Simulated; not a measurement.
# Electronic density of states of TlBr

TlBr, cubic, space group Pm3̄m (No. 221), with a = 3.980 Å. An r²SCAN calculation by the program (a plane-wave cutoff of 500 eV and 8 × 8 × 8 k-points); the density of states was taken on 12 × 12 × 12 k-points. Zero is the top of the valence band.

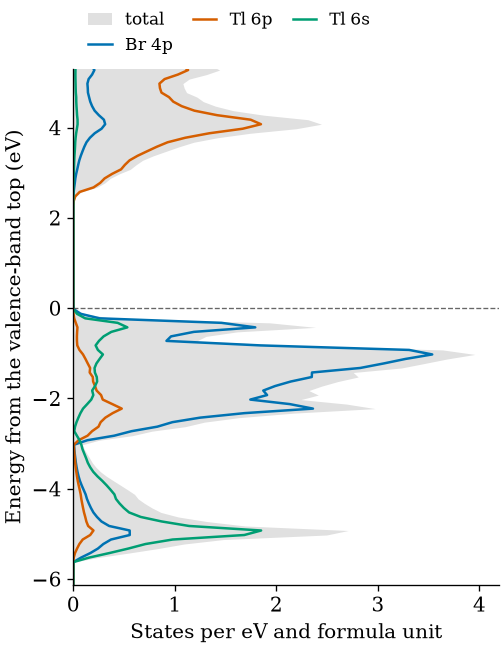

The uppermost 1 eV of the filled states is mostly Br 4p (80 %) with Tl 6s (17 %). A gap of 2.3 eV follows; the lowest empty states (up to 1.5 eV above the edge) are mostly Tl 6p (81 %). The tallest filled peak in the plot stands near −1.0 eV and is mainly Br 4p (88 %).

r²SCAN as a rule gives too small a gap. Spin–orbit coupling is left out. It splits the 6p states of Tl by over 1 eV, which narrows such gaps, often by several tenths of an eV.

Cost of the run (SCF, bands and DOS, r2SCAN, TlBr, 2 atoms, k-mesh 8×8×8, cutoff 500 eV, dense mesh 12×12×12): 7.5 s of wall time on 2 threads of Arm Neoverse V2, shared host.
